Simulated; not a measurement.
# Monolayer T-CdBr2 in a field along the normal: induced dipole (PBEsol)

A gate puts a field across monolayer T-CdBr2. How large is the induced dipole, and what happens to the gap?

All values are computed: unnamed code, PBEsol, plane waves, no spin–orbit coupling; sawtooth field with a dipole correction, atoms held at their zero-field places, cell area 13.51 Å². The field is the one in the vacuum. Energy changes count from the zero-field run.

| field (V/Å) | dipole (e·Å) | energy change (meV) | gap on the path (eV) |
| --- | --- | --- | --- |
| 0.05 | 0.017 | -0.4 | 3.35 |
| 0.1 | 0.034 | -1.7 | 3.35 |
| 0.2 | 0.069 | -6.9 | 3.34 |
| 0.3 | ? | ? | ? |
| 0.4 | 0.138 | -27.6 | 3.32 |

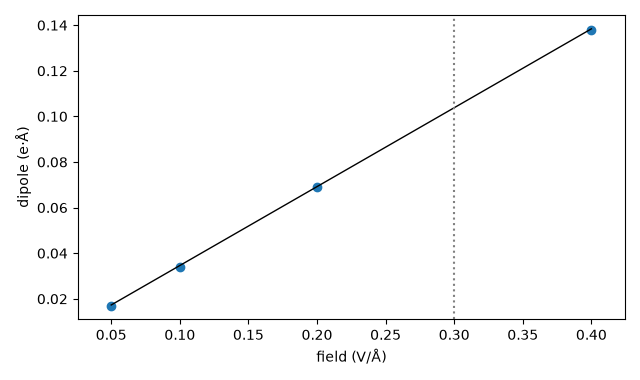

The shown rows (points), the fit (line) and the place of the withheld row (dotted).

**Fit.** A least-squares line through the shown values, as rounded, is dipole = 0.000 + 0.346 × field (V/Å); it misses them by 0.001 e·Å at most. The fit misses the rows by 0.000 e·Å on average, and their plain mean by 0.039 e·Å, so the fit does better. The slope is the electronic polarisability of the cell, α = 0.346 e·Å²/V. It also sets the energy, −αF²/2 for a sheet without a dipole of its own: -27.7 meV at 0.4 V/Å. From the weakest to the strongest field the gap on the path changes by -0.03 eV.

**The withheld row.** The prediction is 0.000 + 0.346 × (0.3) = 0.104 e·Å. The run gave dipole 0.103 e·Å, energy change -15.5 meV, gap on the path 3.33 eV. The miss in dipole is -0.001 e·Å, within the scatter of the fitted rows. The mean of the shown rows would have missed by +0.038 e·Å.

Ions don't move, so the lattice part of the screening is missing; semilocal functionals overestimate polarisabilities somewhat.

Wall times in the study that this comes from, which may hold more runs than are used here (CdBr2, 3 atoms, cutoff 420 eV), all on 4 threads of Arm Neoverse V1, shared host:

| run | level | k-mesh | runs | wall time |
| --- | --- | --- | --- | --- |
| relaxation of atoms | PBEsol+D3(BJ) | 6×6×1 | 1 | 1.8 s |
| SCF, states at listed k-points and DOS | PBEsol | 12×12×1 | 1 | 5.5 s |
| SCF and bands | PBEsol | 12×12×1 | 5 | 10 to 11 s each |
